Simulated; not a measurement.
# CaO (Lime, Fm-3m): modes against uniaxial strain along [001], part 3 of 3

Wanted: the shifts of the zone-centre modes of CaO (Lime, Fm-3m) with strain.

DFT PBE, scalar-relativistic, plane waves, PAW; PAW set soft_1.

So far, highest optical mode at the zone centre (no LO-TO term) (cm⁻¹): step 4 (modes at rest) 255; step 6 (strain 4 %) 276.

## 8. Modes of this member: uniaxial strain of -4 % along [001]

The zone-centre modes follow for uniaxial strain of -4 % along [001], with the response to a field.

Contents of input.yaml:

```yaml
crystal:
  lattice:
    - [0.0, 2.4389810953, 2.3187864224]
    - [2.4389810953, 0.0, 2.3187864224]
    - [2.4389810953, 2.4389810953, 0.0]
  atoms:
    - { symbol: O, position: [0.5, 0.5, 0.5] }
    - { symbol: Ca, position: [0.0, 0.0, 0.0] }
kpoints:
  mp_grid: { grid: [8, 8, 8] }
hamiltonian:
  xc: pbe
  pseudopotentials: { kind: paw, paw: { folder: soft_1 } }
scf:
  occupations: { method: fixed }
output:
  eigenvalues: true
phonons:
  method: dfpt
  dielectric: true
  rigid_motions: translations
```

The run is started by

```bash
$ dft run input.yaml --threads 4 --pin off --max-ram 10240MiB --backend cpu --events-out ev --progress --plain --runs-dir out
```

Numbers of over 12 decimals in the logs are rounded to 6 here.

Log:

```text
[...]
Crystal: 2 atoms, lattice volume = 27.587 Å³
Basis set: ecut = 420 eV, 535 PW (Γ), exchange–correlation on 48×48×48 points (8 copies of the dense FFT grid, shifted against one another)
Bands: 12, of which v1, the nominal top of the filled ones, is band 8 counted from 1 (7 counted from 0)
Symmetry: 16 space group operations
k-points: 150 of 512 (irreducible under 2 space group operations, time reversal used)
[...]
optical modes at Γ + LO–TO along q̂ = [1.0000, 0.0000, 0.0000]:
      ω (cm⁻¹)  modes    IR ((D/Å)²/amu)
[...]
optical modes at Γ + LO–TO along q̂ = [0.0000, 1.0000, 0.0000]:
      ω (cm⁻¹)  modes    IR ((D/Å)²/amu)
[...]
358.09      1            12.2568
        519.25      1            10.7499
  optical modes at Γ + LO–TO along q̂ = [0.0000, 0.0000, 1.0000]:
      ω (cm⁻¹)  modes    IR ((D/Å)²/amu)
        222.03      2            21.4997
        612.80      1            12.2568
[key lines of the parts left out:]
SCF converged after 8 iterations
Free energy (F): -2387.698879 eV
Fermi energy:    7.863372 eV
```

Elapsed: 17 s, on 4 threads of Arm Neoverse V1, shared host; peak memory 0.51 GiB.

Numbers from this step:

* sum-rule residual before enforcement: 3.32e-4 eV/Å²
* miss of the charge sum rule: 0.001244 e
* estimated error of the dielectric tensor: 0.009068
* estimated error of the Born charges: 0.01149 e
* highest optical mode at the zone centre (no LO-TO term): 358.1 cm⁻¹
* lowest optical zone-centre mode: 222.0 cm⁻¹
* mean high-frequency dielectric constant: 3.792
* largest Born charge (third of the trace): -2.360 e
* mean static dielectric constant: 17.49
* top of the zone-centre spectrum with the field: 612.8 cm⁻¹

Without the LO-TO term. Patterns of degenerate modes are one choice out of their space. Modes at Γ, with each element's share of the kinetic energy:

| mode | frequency (cm⁻¹) | symmetry | O % | Ca % |
| --- | --- | --- | --- | --- |
| 1 | 0.0 | acoustic | 29 | 71 |
| 2 | 0.0 | acoustic | 29 | 71 |
| 3 | 0.0 | acoustic | 29 | 71 |
| 4 | 222.0 | Eu | 71 | 29 |
| 5 | 222.0 | Eu | 71 | 29 |
| 6 | 358.1 | A2u | 71 | 29 |

Transverse modes. Lines of the infrared spectrum (strongest = 100):

| position (cm⁻¹) | label | relative intensity |
| --- | --- | --- |
| 222 | Eu | 100 |
| 358 | A2u | 57 |

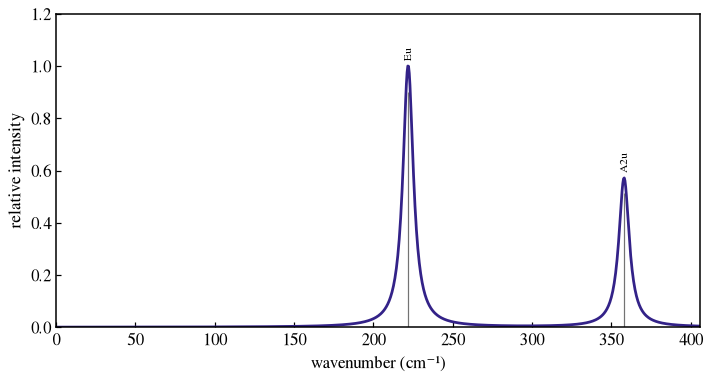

The infrared spectrum, broadened with Lorentzians of width 8 cm⁻¹; bars mark the lines.

Without the LO-TO term the lowest optical mode is real, 222 cm⁻¹, and the highest lies at 358.1 cm⁻¹.

Between step 4 and this run (strain -4 %) the value for the highest optical mode at the zone centre (no LO-TO term) moves from 255 cm⁻¹ to 358 cm⁻¹ (+40 %).

## 9. All members side by side

The members are set side by side, also those not shown above.

Stress is positive in compression; energies are extrapolated to zero smearing, and E0 is that at rest; the axis is the direction of the strain; the edges not held and the atoms are relaxed in each cell. State of the crystal along the series:

| strain (%) | stress along the axis (GPa) | free strain along [100] (%) | free strain along [010] (%) | E - E0 (meV/atom) | gap on mesh (eV) | ε∞ along the axis | ε∞ across the axis, mean | ε0 along the axis | ε0 across the axis, mean | largest Born charge in size, a third of the trace (e) | top mode with the field, highest of q along x, y and z (cm⁻¹) |
| --- | --- | --- | --- | --- | --- | --- | --- | --- | --- | --- | --- |
| -4 | 9.056 | 0.9762 | 0.9762 | 14.84 | 3.455 | 3.832 | 3.772 | 11.22 | 20.63 | 2.36 | 612.8 |
| -3 | 6.369 | 0.7145 | 0.7145 | 7.953 | 3.511 | 3.82 | 3.777 | 12.19 | 19.29 | 2.358 | 592 |
| -2 | 3.983 | 0.4639 | 0.4639 | 3.364 | 3.563 | 3.808 | 3.781 | 13.38 | 18.25 | 2.355 | 572.5 |
| -1 | 1.867 | 0.2254 | 0.2254 | 0.7933 | 3.612 | 3.797 | 3.784 | 14.87 | 17.43 | 2.353 | 554.1 |
| 0 | -0.005299 | 0 | 0 | 0 | 3.658 | 3.787 | 3.787 | 16.76 | 16.76 | 2.352 | 536.7 |
| 1 | -1.651 | -0.219 | -0.219 | 0.7297 | 3.638 | 3.777 | 3.789 | 19.25 | 16.21 | 2.35 | 540.2 |
| 2 | -3.101 | -0.4259 | -0.4259 | 2.83 | 3.622 | 3.769 | 3.791 | 22.68 | 15.74 | 2.349 | 543.2 |
| 3 | -4.369 | -0.6231 | -0.6231 | 6.074 | 3.608 | 3.761 | 3.792 | 27.54 | 15.33 | 2.348 | 546 |
| 4 | -5.476 | -0.8113 | -0.8113 | 10.36 | 3.597 | 3.754 | 3.792 | 35.02 | 14.99 | 2.348 | 548.7 |

Without the LO-TO term; optical modes are counted from below at rest and tracked from member to member by their patterns, and modes that stay within 0.3 cm⁻¹ of each other stand once; labels, where given, are those at rest; the edges not held and the atoms are relaxed in each cell. Optical modes along the series:

| strain (%) | optical mode 1 T1u, singlet (cm⁻¹) | optical mode 2 T1u, doublet (cm⁻¹) |
| --- | --- | --- |
| -4 | 358.1 | 222 |
| -3 | 331.4 | 232 |
| -2 | 305.4 | 240.7 |
| -1 | 280 | 248.4 |
| 0 | 255.1 | 255.1 |
| 1 | 230.5 | 261.2 |
| 2 | 206 | 266.6 |
| 3 | 181.4 | 271.5 |
| 4 | 156.3 | 276 |

Value and slope at zero strain of a cubic (a lower polynomial where under five rows exist) through the rows within 2 % of rest. Slopes at rest:

| mode | frequency (cm⁻¹) | shift per percent of strain (cm⁻¹) | shift per GPa of compressive stress (cm⁻¹) |
| --- | --- | --- | --- |
| optical mode 1 T1u, singlet | 255.1 | -24.73 | 14.09 |
| optical mode 2 T1u, doublet | 255.1 | 6.4 | -3.65 |

## 10. Results

```yaml
members: 9
highest_optical_mode_at_the_zone_centre_no_lo_to_term_at_rest: 255.1 cm⁻¹
young_s_modulus_along_001: 176 GPa
optical_mode_1_t1u_singlet_shift_per_percent: -24.73 cm⁻¹
optical_mode_2_t1u_doublet_shift_per_percent: 6.40 cm⁻¹
```

**Reading.** The stress changes by 1.76 GPa for each percent, a Young’s modulus of 176 GPa along [001]. For each percent the free edge responds with -0.22 %. The strain lowers the symmetry: the level at 255.1 cm⁻¹ splits, into 358.1 and 222.0 cm⁻¹ at -4 %. The fastest shift in the table of slopes is -24.7 cm⁻¹ for each percent (optical mode 1 T1u, singlet), or 14.1 cm⁻¹ for each GPa of compressive stress. For small strain, the measured shift of a line that Raman or infrared light can see, divided by its slope, estimates the stress, if the state of stress is of this kind. For infrared-active modes these slopes hold for the transverse lines; longitudinal ones carry the field and shift otherwise. These are harmonic frequencies at zero temperature: anharmonic shifts, linewidths and thermal expansion are left out. Only the zone centre was solved, so an instability at another wavevector cannot show here.

[Logs are printed without paths, hosts, clocks, repeated set-up lines and the standing remarks that a program may print on its own settings, such as how far it seeks lower states.]

[Hosts, paths, dates, database ids (printed as entryN), source tags and the programs' standing remarks are cut or masked in the printed files.]
